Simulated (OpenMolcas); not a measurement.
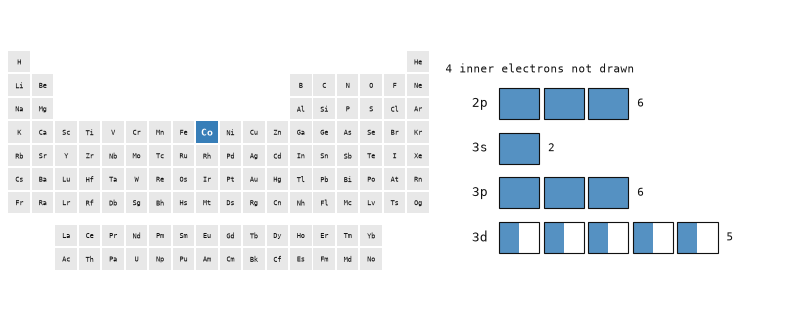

Left, the place of cobalt in the periodic table; right, the outer shells of the leading configuration of the lowest level: a box for each of the 2l + 1 orbitals, shaded by the share of the shell that is filled, with the electron count at the right.

# Run report: Co⁴⁺, multiconfigurational calculation

Co⁴⁺, among 6 point charges of −2.2 e at 2.32 Å, octahedron (Oh), whose field is part of the energies. Computed at this level: state-averaged SS-CASPT2, IPEA shift 0.25, imaginary shift 0.1 hartree, closed shells 3s 3p correlated, active space 5 electrons in the shell 3d, basis ANO-RCC-VDZP, DKH2 scalar Hamiltonian, spin-orbit coupling by RASSI with atomic mean-field integrals (OpenMolcas).

## Input
```
&GATEWAY
Coord
1

Co 0.0 0.0 0.0
Basis=ANO-RCC-VDZP
Group=XYZ
NoMove
AngMom=0.0 0.0 0.0
AMFI
XField
3 Angstrom 0
2.320000 0.000000 0.000000 -2.200000
0.000000 2.320000 0.000000 -2.200000
0.000000 0.000000 2.320000 -2.200000
&SEWARD
&RASSCF
FileOrb=start.orb
Symmetry=1
Spin=6
nActEl=5 0 0
Inactive=3 6
Ras2=5 0
CIRoot=1 1 1
SDav=1
CIMx=300
Iter=120 100
PrWF=0.3
OrbListing=Nothing
MaxOrb=0
>>> COPY $Project.JobIph JOB001
&RASSCF
FileOrb=start.orb
Symmetry=1
Spin=4
nActEl=5 0 0
Inactive=3 6
Ras2=5 0
CIRoot=24 24 1
SDav=24
CIMx=300
Iter=120 100
PrWF=0.3
OrbListing=Nothing
MaxOrb=0
>>> COPY $Project.JobIph JOB002
&RASSCF
FileOrb=start.orb
Symmetry=1
Spin=2
nActEl=5 0 0
Inactive=3 6
Ras2=5 0
CIRoot=75 75 1
SDav=75
CIMx=300
Iter=120 100
PrWF=0.3
OrbListing=Nothing
MaxOrb=0
>>> COPY $Project.JobIph JOB003
&RASSI
NrOfJobIphs=3 1 24 75
1
1 2 3 4 5 6 7 8 9 10 11 12 13 14 15 16 17 18 19 20 21 22 23 24
1 2 3 4 5 6 7 8 9 10 11 12 13 14 15 16 17 18 19 20 21 22 23 24 25 26 27
28 29 30 31 32 33 34 35 36 37 38 39 40 41 42 43 44 45 46 47 48 49 50 51
52 53 54 55 56 57 58 59 60 61 62 63 64 65 66 67 68 69 70 71 72 73 74 75
IphNames
JOB001
JOB002
JOB003
EJob
SpinOrbit
DIPRint=1.0
SOCoupling=1000.0
Subsets=2
Property=9
'ANGMOM' 1 'ANGMOM' 2 'ANGMOM' 3 'MLTPL  1' 1 'MLTPL  1' 2 'MLTPL  1' 3
'AMFI' 1 'AMFI' 2 'AMFI' 3
SOProperty=3
'ANGMOM' 1 'ANGMOM' 2 'ANGMOM' 3
>>> COPY JOB001 $Project.JobIph
&CASPT2
Multistate=1 1
Frozen=2 3
IPEA=0.25
Imaginary=0.1
MaxIter=60
WThr=0.0 0.3 0.05
PrWF=0.5
NoMix
>>> COPY JOB002 $Project.JobIph
&CASPT2
Multistate=24 1 2 3 4 5 6 7 8 9 10 11 12 13 14 15 16 17 18 19 20 21 22
23 24
NoMult
Frozen=2 3
IPEA=0.25
Imaginary=0.1
MaxIter=60
WThr=0.0 0.3 0.05
PrWF=0.5
NoMix
>>> COPY JOB003 $Project.JobIph
&CASPT2
Multistate=75 1 2 3 4 5 6 7 8 9 10 11 12 13 14 15 16 17 18 19 20 21 22
23 24 25 26 27 28 29 30 31 32 33 34 35 36 37 38 39 40 41 42 43 44 45 46
47 48 49 50 51 52 53 54 55 56 57 58 59 60 61 62 63 64 65 66 67 68 69 70
71 72 73 74 75
NoMult
Frozen=2 3
IPEA=0.25
Imaginary=0.1
MaxIter=60
WThr=0.0 0.3 0.05
PrWF=0.5
NoMix
```

The file start.orb holds starting orbitals from an earlier step. A driver script formed the levels outside the program, from RASSI's spin-orbit matrix and the CASPT2 energies (for multi-state variants, the effective Hamiltonian), averaged over the components of each term or state. The log and the time are those of the CASPT2 step.

Hardware: 1 thread of Intel Xeon (Sapphire Rapids), 10 GiB of memory available, shared host.

Run as:
```bash
OMP_NUM_THREADS=1 MOLCAS_MEM=1689 MOLCAS_PROJECT=a pymolcas a.inp > a.log  # once for each step of the input, in one work folder
```

## Output (extracts)
```
--- CASPT2 ---
Orbital specifications:
      -----------------------

      Symmetry species                           1   2
                                                ag  au
      Frozen orbitals                            2   3
      Inactive orbitals                          1   3
      Active orbitals                            5   0
      Secondary orbitals                         7  13
      Deleted orbitals                           0   0
      Number of basis functions                 15  19
Type of calculation                        SS-CASPT2
      Fock operator                              state-specific
      IPEA shift                                 0.25
      Real shift                                 0.00
      Imaginary shift                            0.10
      The input orbitals will be transformed to quasi-canonical
Reference energy:       -1400.0785689643
      E2 (Non-variational):      -0.2478769217
      Shift correction:          -0.0000452839
      E2 (Variational):          -0.2479222056
      Total energy:           -1400.3264911699
      Residual norm:              0.0000004490
      Reference weight:           0.96912
      Contributions to the CASPT2 correlation energy
      Active & Virtual Only:         -0.0449563416
      One Inactive Excited:          -0.1309909221
      Two Inactive Excited:          -0.0719296580
::    CASPT2 Root  1     Total energy:  -1400.32649117
--- CASPT2 ---
Orbital specifications:
      -----------------------

      Symmetry species                           1   2
                                                ag  au
      Frozen orbitals                            2   3
      Inactive orbitals                          1   3
      Active orbitals                            5   0
      Secondary orbitals                         7  13
      Deleted orbitals                           0   0
      Number of basis functions                 15  19
Type of calculation                        SS-CASPT2
      Fock operator                              state-specific
      IPEA shift                                 0.25
      Real shift                                 0.00
      Imaginary shift                            0.10
      The input orbitals will be transformed to quasi-canonical
Reference energy:       -1399.8866716480
      E2 (Non-variational):      -0.2579959219
      Shift correction:          -0.0000511590
      E2 (Variational):          -0.2580470809
      Total energy:           -1400.1447187289
      Residual norm:              0.0000002174
      Reference weight:           0.96716
      Contributions to the CASPT2 correlation energy
      Active & Virtual Only:         -0.0475225313
      One Inactive Excited:          -0.1394571870
      Two Inactive Excited:          -0.0710162036
Reference energy:       -1399.8866716480
      E2 (Non-variational):      -0.2580314932
      Shift correction:          -0.0000510910
      E2 (Variational):          -0.2580825842
      Total energy:           -1400.1447542322
      Residual norm:              0.0000002074
      Reference weight:           0.96715
      Contributions to the CASPT2 correlation energy
      Active & Virtual Only:         -0.0475319476
      One Inactive Excited:          -0.1394707998
      Two Inactive Excited:          -0.0710287458
::    CASPT2 Root  1     Total energy:  -1400.14471873
::    CASPT2 Root  2     Total energy:  -1400.14475423
::    CASPT2 Root  3     Total energy:  -1400.14468175
::    CASPT2 Root  4     Total energy:  -1400.14408437
::    CASPT2 Root  5     Total energy:  -1400.14411943
::    CASPT2 Root  6     Total energy:  -1400.14406182
::    CASPT2 Root  7     Total energy:  -1400.14376159
::    CASPT2 Root  8     Total energy:  -1400.14379016
::    CASPT2 Root  9     Total energy:  -1400.14331200
::    CASPT2 Root 10     Total energy:  -1400.12559757
::    CASPT2 Root 11     Total energy:  -1400.12560809
::    CASPT2 Root 12     Total energy:  -1400.12558531
::    CASPT2 Root 13     Total energy:  -1400.10835426
::    CASPT2 Root 14     Total energy:  -1400.10834675
::    CASPT2 Root 15     Total energy:  -1400.10839943
::    CASPT2 Root 16     Total energy:  -1400.10784894
::    CASPT2 Root 17     Total energy:  -1400.10781757
::    CASPT2 Root 18     Total energy:  -1400.02971852
::    CASPT2 Root 19     Total energy:  -1400.02971373
::    CASPT2 Root 20     Total energy:  -1400.02932656
::    CASPT2 Root 21     Total energy:  -1400.02816602
::    CASPT2 Root 22     Total energy:  -1400.02847770
::    CASPT2 Root 23     Total energy:  -1400.02812851
::    CASPT2 Root 24     Total energy:  -1400.02814040
--- CASPT2 ---
Orbital specifications:
      -----------------------

      Symmetry species                           1   2
                                                ag  au
      Frozen orbitals                            2   3
      Inactive orbitals                          1   3
      Active orbitals                            5   0
      Secondary orbitals                         7  13
      Deleted orbitals                           0   0
      Number of basis functions                 15  19
Type of calculation                        SS-CASPT2
      Fock operator                              state-specific
      IPEA shift                                 0.25
      Real shift                                 0.00
      Imaginary shift                            0.10
      The input orbitals will be transformed to quasi-canonical
Reference energy:       -1399.8049901752
      E2 (Non-variational):      -0.2553548792
      Shift correction:          -0.0000492261
      E2 (Variational):          -0.2554041053
      Total energy:           -1400.0603942805
      Residual norm:              0.0000000896
      Reference weight:           0.96784
      Contributions to the CASPT2 correlation energy
      Active & Virtual Only:         -0.0444747658
      One Inactive Excited:          -0.1477473495
      Two Inactive Excited:          -0.0631327639
Reference energy:       -1399.8049901752
      E2 (Non-variational):      -0.2553335960
      Shift correction:          -0.0000492227
      E2 (Variational):          -0.2553828186
      Total energy:           -1400.0603729938
      Residual norm:              0.0000000891
      Reference weight:           0.96784
      Contributions to the CASPT2 correlation energy
      Active & Virtual Only:         -0.0444782755
      One Inactive Excited:          -0.1477413690
      Two Inactive Excited:          -0.0631139515
::    CASPT2 Root  1     Total energy:  -1400.06039428
::    CASPT2 Root  2     Total energy:  -1400.06037299
::    CASPT2 Root  3     Total energy:  -1400.06035061
::    CASPT2 Root  4     Total energy:  -1400.06028436
::    CASPT2 Root  5     Total energy:  -1400.06100209
::    CASPT2 Root  6     Total energy:  -1400.06119509
::    CASPT2 Root  7     Total energy:  -1400.06098582
::    CASPT2 Root  8     Total energy:  -1400.06027613
::    CASPT2 Root  9     Total energy:  -1400.06029735
::    CASPT2 Root 10     Total energy:  -1400.06028550
::    CASPT2 Root 11     Total energy:  -1400.05982483
::    CASPT2 Root 12     Total energy:  -1400.05987612
::    CASPT2 Root 13     Total energy:  -1400.05931627
::    CASPT2 Root 14     Total energy:  -1400.04420806
::    CASPT2 Root 15     Total energy:  -1400.04460648
::    CASPT2 Root 16     Total energy:  -1400.04428358
::    CASPT2 Root 17     Total energy:  -1400.04464036
::    CASPT2 Root 18     Total energy:  -1400.04456594
::    CASPT2 Root 19     Total energy:  -1400.03686598
::    CASPT2 Root 20     Total energy:  -1400.03693683
::    CASPT2 Root 21     Total energy:  -1400.03670543
::    CASPT2 Root 22     Total energy:  -1400.03602042
::    CASPT2 Root 23     Total energy:  -1400.03268282
::    CASPT2 Root 24     Total energy:  -1400.03270629
::    CASPT2 Root 25     Total energy:  -1400.03279254
::    CASPT2 Root 26     Total energy:  -1400.00870752
::    CASPT2 Root 27     Total energy:  -1400.00871489
::    CASPT2 Root 28     Total energy:  -1400.00870337
::    CASPT2 Root 29     Total energy:  -1400.00815977
::    CASPT2 Root 30     Total energy:  -1400.00814508
```

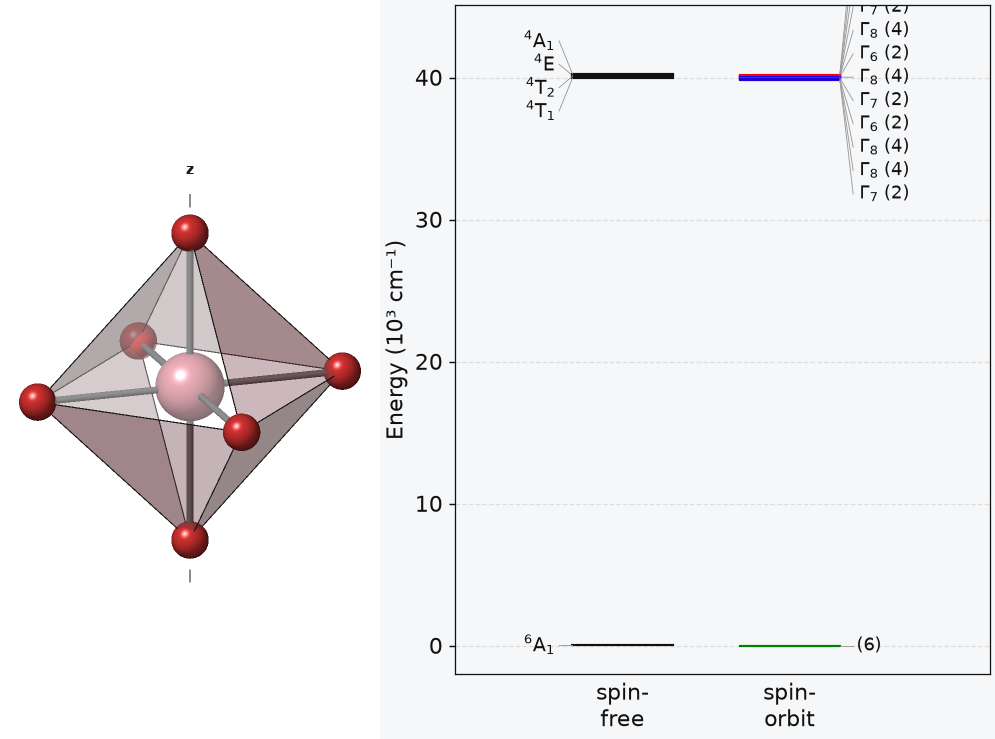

Co⁴⁺ (3d⁵) among 6 point charges of −2.2 e at 2.32 Å, arranged as: octahedron (Oh), with its levels. Labels give the representation in O, Td, D4 or D3 as the site allows (double group for half-integer spin) where it could be assigned and, in brackets, the degeneracy; spin-free states, where drawn, share the zero of the spin-orbit levels. The ground level is 6-fold degenerate, 100 % from states of spin multiplicity 6. The next level lies at 39,900 cm⁻¹ (Γ₇). The lowest spin-free state is ⁶A₁, from the free-ion S term.

## Results in brief

| quantity | value |
| --- | --- |
| outcome | converged |
| energy of the lowest spin-free term | −1400.32649 hartree |
| energy of the lowest spin-orbit level | −1400.32675 hartree |
| CASPT2 correlation energy | −0.2479 hartree |
| largest spread among components of a term | 87.4 cm⁻¹ |
| lowest reference weight | 0.960 |
| wall time | 5.3 s |

## Notes

The components of ²T2, which symmetry makes degenerate, are split by 87 cm⁻¹ in CASPT2, and those of 6 more by over 50 cm⁻¹. This is an artefact; the levels of such states rest on averages and are uncertain by about as much. To bear in mind: point charges lack covalency, field too small at true ligand charges; small active space favours high spin, ground spin may be wrong.
